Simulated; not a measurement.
## The antisite W_Na in Na2WO4 (Fd-3m) at charge +3

One charge state (+3) of a antisite in Na2WO4 (Fd-3m), run in a cell of 56 host atoms with 1 Na taken out and 1 W put in.

Main program and level: unnamed code; plane-wave PAW DFT, PBEsol; relaxation and single points of a defect supercell at fixed charge in a uniform background.

### 1. The starting structure

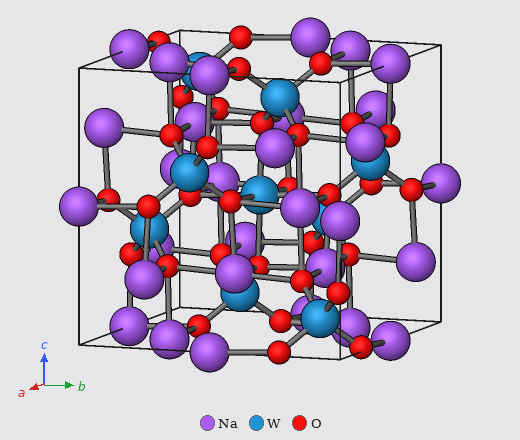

Start, viewed slightly off an axis; sodium purple, tungsten blue, oxygen red. Some periodic images of atoms are drawn too.

The cell holds 56 atoms: 15 Na, 9 W and 32 O. Cell: a = 9.109 Å, b = 9.109 Å, c = 9.109 Å, α = 90.0°, β = 90.0°, γ = 90.0°. It derives from Na2WO4 (space group Fd-3m). Nearest the centre at fractional (0.875, 0.375, 0.625): W11 at 0.00 Å, O39 at 2.39 Å, O47 at 2.39 Å, O28 at 2.39 Å, O43 at 2.39 Å, O55 at 2.39 Å, O29 at 2.39 Å, Na3 at 3.22 Å. The cell carries charge +3.

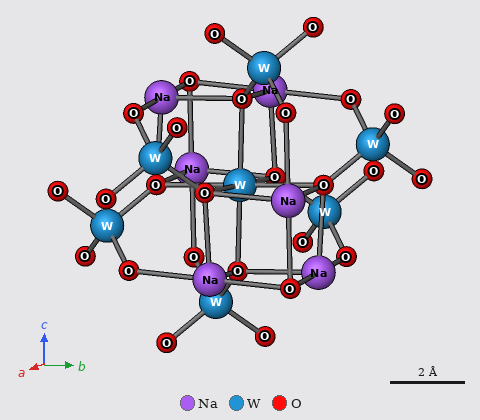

The atoms within 5 Å of the centre.

The host's dielectric constants go in as inputs: 2.87 for the electrons alone, 6.09 with the ions, from a response run on this crystal (DFPT, PBEsol) at that run's own cell.

The cell's shortest repeat is 9.1 Å.

### 2. Relaxing the atoms, PBEsol

Each atom starts 0.05 Å or so off its site in a random direction: a symmetric start keeps its symmetry, and would miss off-centre moves and Jahn–Teller distortions. Forces are taken at one point at (¼, ¼, ¼). The cell holds 3 electrons fewer than the neutral one, with a uniform background that keeps it neutral on the whole.

File qp3.relax/input.yaml:

```yaml
crystal:
  lattice:
    - [9.1091061, 0.0, 0.0]
    - [0.0, 9.1091061, 0.0]
    - [0.0, 0.0, 9.1091061]
  atoms:
    - { symbol: Na, position: [0.125, 0.375, 0.375] }
    - { symbol: Na, position: [0.125, 0.875, 0.875] }
    - { symbol: Na, position: [0.625, 0.375, 0.875] }
    - { symbol: Na, position: [0.625, 0.875, 0.375] }
    - { symbol: Na, position: [0.375, 0.125, 0.375] }
    - { symbol: Na, position: [0.375, 0.625, 0.875] }
    - { symbol: Na, position: [0.875, 0.125, 0.875] }
    - { symbol: Na, position: [0.875, 0.625, 0.375] }
    - { symbol: Na, position: [0.375, 0.375, 0.125] }
    - { symbol: Na, position: [0.375, 0.875, 0.625] }
    - { symbol: W, position: [0.875, 0.375, 0.625] }
    - { symbol: Na, position: [0.875, 0.875, 0.125] }
    - { symbol: Na, position: [0.125, 0.125, 0.125] }
    - { symbol: Na, position: [0.125, 0.625, 0.625] }
    - { symbol: Na, position: [0.625, 0.125, 0.625] }
    - { symbol: Na, position: [0.625, 0.625, 0.125] }
    - { symbol: W, position: [0.25, 0.25, 0.75] }
    - { symbol: W, position: [0.25, 0.75, 0.25] }
    - { symbol: W, position: [0.75, 0.25, 0.25] }
    - { symbol: W, position: [0.75, 0.75, 0.75] }
    - { symbol: W, position: [0.0, 0.0, 0.5] }
    - { symbol: W, position: [0.0, 0.5, 0.0] }
    - { symbol: W, position: [0.5, 0.0, 0.0] }
    - { symbol: W, position: [0.5, 0.5, 0.5] }
    - { symbol: O, position: [0.36328797, 0.13671203, 0.63671203] }
    - { symbol: O, position: [0.36328797, 0.63671203, 0.13671203] }
    - { symbol: O, position: [0.86328797, 0.13671203, 0.13671203] }
    - { symbol: O, position: [0.86328797, 0.63671203, 0.63671203] }
    - { symbol: O, position: [0.13671203, 0.36328797, 0.63671203] }
    - { symbol: O, position: [0.13671203, 0.86328797, 0.13671203] }
    - { symbol: O, position: [0.63671203, 0.36328797, 0.13671203] }
    - { symbol: O, position: [0.63671203, 0.86328797, 0.63671203] }
    - { symbol: O, position: [0.13671203, 0.13671203, 0.86328797] }
    - { symbol: O, position: [0.13671203, 0.63671203, 0.36328797] }
    - { symbol: O, position: [0.63671203, 0.13671203, 0.36328797] }
    - { symbol: O, position: [0.63671203, 0.63671203, 0.86328797] }
    - { symbol: O, position: [0.36328797, 0.36328797, 0.86328797] }
    - { symbol: O, position: [0.36328797, 0.86328797, 0.36328797] }
    - { symbol: O, position: [0.86328797, 0.36328797, 0.36328797] }
    - { symbol: O, position: [0.86328797, 0.86328797, 0.86328797] }
    - { symbol: O, position: [0.38671203, 0.11328797, 0.11328797] }
    - { symbol: O, position: [0.38671203, 0.61328797, 0.61328797] }
    - { symbol: O, position: [0.88671203, 0.11328797, 0.61328797] }
    - { symbol: O, position: [0.88671203, 0.61328797, 0.11328797] }
    - { symbol: O, position: [0.11328797, 0.38671203, 0.11328797] }
    - { symbol: O, position: [0.11328797, 0.88671203, 0.61328797] }
    - { symbol: O, position: [0.61328797, 0.38671203, 0.61328797] }
    - { symbol: O, position: [0.61328797, 0.88671203, 0.11328797] }
    - { symbol: O, position: [0.11328797, 0.11328797, 0.38671203] }
    - { symbol: O, position: [0.11328797, 0.61328797, 0.88671203] }
    - { symbol: O, position: [0.61328797, 0.11328797, 0.88671203] }
    - { symbol: O, position: [0.61328797, 0.61328797, 0.38671203] }
    - { symbol: O, position: [0.38671203, 0.38671203, 0.38671203] }
    - { symbol: O, position: [0.38671203, 0.88671203, 0.88671203] }
    - { symbol: O, position: [0.88671203, 0.38671203, 0.88671203] }
    - { symbol: O, position: [0.88671203, 0.88671203, 0.38671203] }
  host:
    repeats: [1, 1, 1]
    atoms:
      - { symbol: Na, position: [0.125, 0.375, 0.375] }
      - { symbol: Na, position: [0.125, 0.875, 0.875] }
      # ... 54 more atoms of the perfect host
total_charge: 3
basis:
  ecutwfc: 420
  xc_grid: 2
hamiltonian:
  xc: pbesol
kpoints:
  mp_grid: { grid: [1, 1, 1], shift: [0.25, 0.25, 0.25] }
scf:
  occupations: { method: fixed }
  max_iter: 60
output:
  forces: true
  charged_corrections:
    epsilon: 2.87
    static_epsilon: 6.09
    defect_position: [0.875, 0.375, 0.625]
relax:
  f_tol: 0.02
  max_steps: 80
  random_displacement: { amplitude: 0.05, seed: 40 }
checkpoint:
  write: "../qp3.relax.run"
  compress: false
  write_wavefunctions: true
  write_every: 100000
```

Launch:

```bash
$ dft run input.yaml --threads 4 --pin off --max-ram 7536MiB --backend cpu --events-out ev --progress --plain --runs-dir out
```

Numbers of over 12 decimals in the logs are rounded to 6 here.

The log of the run:

```text
[... repeated set-up lines and file paths are left out, and long positions are rounded to six places ...]
Engine: dft, aarch64-unknown-linux-gnu
Pseudopotentials: kind: paw
Pseudopotential: Na, paw, valence charge 9, recommended cutoff 420 eV (normal), Na.paw
Pseudopotential: W, paw, valence charge 14, recommended cutoff 420 eV (normal), W.paw
Pseudopotential: O, paw, valence charge 6, recommended cutoff 420 eV (normal), O.paw
Functional definition: PBEsol
  exchange = pbesol_x
  correlation = pbesol_c
Crystal: 56 atoms, lattice volume = 755.835 Å³
Basis set: ecut = 420 eV, 14771 PW (Γ), exchange–correlation on 128×128×128 points (8 copies of the dense FFT grid, shifted against one another)
Bands: 281, of which v1, the nominal top of the filled ones, is band 225 counted from 1 (224 counted from 0)
Symmetry: 1 space group operations
k-points: 1
Non-local potential: Na, projectors of the file, l = 0: 3, l = 1: 2, l = 2: 1
Non-local potential: W, projectors of the file, l = 0: 3, l = 1: 2, l = 2: 2, l = 3: 1
Non-local potential: O, projectors of the file, l = 0: 2, l = 1: 2, l = 2: 1
PAW form: soft (Blöchl's): semilocal exchange-correlation on the pseudo side does not see the compensation charge
PAW frozen core: Na, regenerated for the run's functional, and the local potential with it (the file was generated under x = pbe(κ = 0.804, μ = 0.219515), c = pbe(β = 0.066725))
PAW frozen core: W, regenerated for the run's functional, and the local potential with it (the file was generated under x = pbe(κ = 0.804, μ = 0.219515), c = pbe(β = 0.066725))
PAW frozen core: O, regenerated for the run's functional, and the local potential with it (the file was generated under x = pbe(κ = 0.804, μ = 0.219515), c = pbe(β = 0.066725))
PAW one-centre angular grid: Na, 110 points (default); XC on 64 Gauss nodes
PAW one-centre angular grid: W, 590 points (default); XC on 64 Gauss nodes
PAW one-centre angular grid: O, 110 points (default); XC on 64 Gauss nodes
Initial density: superposition of atomic densities (neutral atoms scaled as one to the charged cell's electrons: chi_scale 0, normalization atom), corrected by the library's trained network
Initial wavefunctions: pseudopotential atomic-orbital guess
Functional: x = pbesol(κ = 0.804, μ = 0.123457), c = pbesol(β = 0.046)
SCF iter   1: F=—  HF=-132448.416156 eV  |F-HF|=—  |Δ(HF+E_count)|=         —  Δρ=2.62e-2  dr2=1.15e1  ethr=1.77e-3  ⟨swp⟩=4.0  Hψ=802  notcnv=0  defer=54
preconditioner: auto → Resta (q_TF=auto, 2.502 Å⁻¹)  ε∞=3.6  [insulator: Δε(μ)=0.083 eV  Ē_g=15.592 eV  n_scr=202 (ndim 8)  ℏωp=25.2 eV  f_vac=0.041  ε∞_Penn≈3.6]
SCF iter   2: F=—  HF=-132446.416905 eV  |F-HF|=—  |Δ(HF+E_count)|=    2.00e0  Δρ=2.58e-2  dr2=3.31e0  ethr=1.77e-3  ⟨swp⟩=3.0  Hψ=531  notcnv=0  defer=54
SCF iter   3: F=—  HF=-132446.221501 eV  |F-HF|=—  |Δ(HF+E_count)|=   1.95e-1  Δρ=1.80e-2  dr2=1.32e0  ethr=7.35e-4  ⟨swp⟩=3.0  Hψ=528  notcnv=0  defer=54
SCF iter   4: F=—  HF=-132446.114795 eV  |F-HF|=—  |Δ(HF+E_count)|=   1.07e-1  Δρ=1.74e-2  dr2=1.05e0  ethr=2.94e-4  ⟨swp⟩=2.0  Hψ=302  notcnv=0  defer=54
SCF iter   5: F=—  HF=-132446.025487 eV  |F-HF|=—  |Δ(HF+E_count)|=   8.93e-2  Δρ=1.26e-2  dr2=6.04e-1  ethr=2.32e-4  ⟨swp⟩=2.0  Hψ=231  notcnv=0  defer=54
SCF iter   6: F=—  HF=-132446.125843 eV  |F-HF|=—  |Δ(HF+E_count)|=   1.00e-1  Δρ=2.52e-2  dr2=2.67e0  ethr=1.34e-4  ⟨swp⟩=3.0  Hψ=457  notcnv=0  defer=54  recentre
SCF iter   7: F=—  HF=-132446.007005 eV  |F-HF|=—  |Δ(HF+E_count)|=   1.19e-1  Δρ=2.25e-2  dr2=2.11e0  ethr=1.34e-4  ⟨swp⟩=2.0  Hψ=232  notcnv=0  defer=54
SCF iter   8: F=—  HF=-132446.031015 eV  |F-HF|=—  |Δ(HF+E_count)|=   2.40e-2  Δρ=2.33e-2  dr2=2.17e0  ethr=1.34e-4  ⟨swp⟩=2.0  Hψ=231  notcnv=0  defer=54
SCF iter   9: F=—  HF=-132446.005682 eV  |F-HF|=—  |Δ(HF+E_count)|=   2.53e-2  Δρ=2.09e-2  dr2=1.76e0  ethr=1.34e-4  ⟨swp⟩=2.0  Hψ=302  notcnv=0  defer=53
SCF iter  10: F=—  HF=-132445.974631 eV  |F-HF|=—  |Δ(HF+E_count)|=   3.11e-2  Δρ=1.11e-2  dr2=4.43e-1  ethr=1.34e-4  ⟨swp⟩=2.0  Hψ=231  notcnv=0  defer=54
[...]
SCF iter  51: F=—  HF=-132445.946272 eV  |F-HF|=—  |Δ(HF+E_count)|=   7.56e-4  Δρ=9.17e-3  dr2=3.09e-1  ethr=5.73e-5  ⟨swp⟩=1.0  Hψ=229  notcnv=0  defer=52
SCF iter  52: F=—  HF=-132445.945457 eV  |F-HF|=—  |Δ(HF+E_count)|=   8.15e-4  Δρ=1.01e-2  dr2=3.83e-1  ethr=5.73e-5  ⟨swp⟩=1.0  Hψ=229  notcnv=0  defer=52
SCF iter  53: F=—  HF=-132445.944582 eV  |F-HF|=—  |Δ(HF+E_count)|=   8.75e-4  Δρ=8.76e-3  dr2=3.02e-1  ethr=5.73e-5  ⟨swp⟩=1.0  Hψ=229  notcnv=0  defer=52
SCF iter  54: F=—  HF=-132445.943651 eV  |F-HF|=—  |Δ(HF+E_count)|=   9.31e-4  Δρ=8.47e-3  dr2=2.85e-1  ethr=5.73e-5  ⟨swp⟩=1.0  Hψ=229  notcnv=0  defer=52
SCF iter  55: F=—  HF=-132445.945687 eV  |F-HF|=—  |Δ(HF+E_count)|=   2.04e-3  Δρ=1.30e-2  dr2=6.14e-1  ethr=5.73e-5  ⟨swp⟩=1.0  Hψ=229  notcnv=0  defer=52
SCF iter  56: F=—  HF=-132445.982732 eV  |F-HF|=—  |Δ(HF+E_count)|=   3.70e-2  Δρ=2.29e-2  dr2=2.07e0  ethr=5.73e-5  ⟨swp⟩=2.0  Hψ=231  notcnv=0  defer=52  recentre
SCF iter  57: F=—  HF=-132445.943181 eV  |F-HF|=—  |Δ(HF+E_count)|=   3.96e-2  Δρ=1.03e-2  dr2=3.94e-1  ethr=5.73e-5  ⟨swp⟩=2.0  Hψ=230  notcnv=0  defer=52
SCF iter  58: F=—  HF=-132445.946661 eV  |F-HF|=—  |Δ(HF+E_count)|=   3.48e-3  Δρ=1.96e-2  dr2=1.40e0  ethr=5.73e-5  ⟨swp⟩=1.0  Hψ=514  notcnv=0  recentre
SCF iter  59: F=—  HF=-132445.945448 eV  |F-HF|=—  |Δ(HF+E_count)|=   1.21e-3  Δρ=1.90e-2  dr2=1.30e0  ethr=5.73e-5  ⟨swp⟩=1.0  Hψ=514  notcnv=0
SCF iter  60: F=—  HF=-132445.953631 eV  |F-HF|=—  |Δ(HF+E_count)|=   8.18e-3  Δρ=1.80e-2  dr2=1.21e0  ethr=5.73e-5  ⟨swp⟩=1.0  Hψ=514  notcnv=0
Error: did not converge after 60 iterations: dr2 = 1.21e0 (threshold 1.00e-5), under the density mixer `msr1`, which `scf.mixing.algorithm: auto` chose by the deck's other keys (type `scf.mixing.algorithm: msr1` to keep it); [...]
```

It took 32 s on 4 threads of Arm Neoverse V2, shared host; peak memory 1.3 GiB.

In the SCF lines HF is the Harris–Foulkes energy and dr2 the Hartree energy of the density residual, in eV; the loop may stop once dr2 is under the threshold and the program's other checks hold. Hψ counts applications of the Hamiltonian.

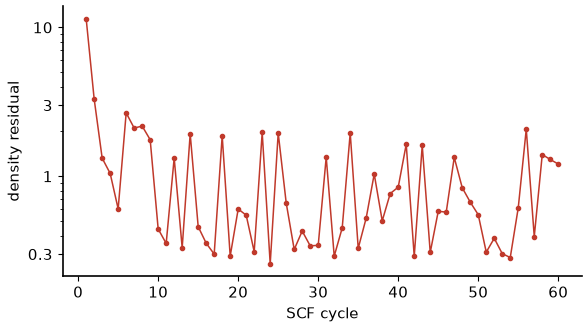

Residual by cycle in this run.

No converged result was reached; the numbers in the log don't describe the system.

After 60 cycles the residual stands at 1.2, against 1.3 at cycle 31 and a least value of 0.26. The cap of 60 cycles in the input ended the loop.

The program's message: “Error: did not converge after 60 iterations: dr2 = 1.21e0 (threshold 1.00e-5), under the density mixer `msr1`, which `scf.mixing.algorithm: auto` chose by the deck's other keys (type `scf.mixing.algor …”

[end of part 1 of 2]

[Logs are printed without paths, hosts, clocks, repeated set-up lines and the standing remarks that a program may print on its own settings, such as how far it seeks lower states.]

[Hosts, paths, dates, database ids (printed as entryN), source tags and the programs' standing remarks are cut or masked in the printed files.]

[A defect's name tells the site on which it was built; relaxed atoms can leave that site.]

[For some hosts the program warned that the k-mesh of the response run may be too coarse for force constants and the static dielectric constant; such warnings are not shown here.]
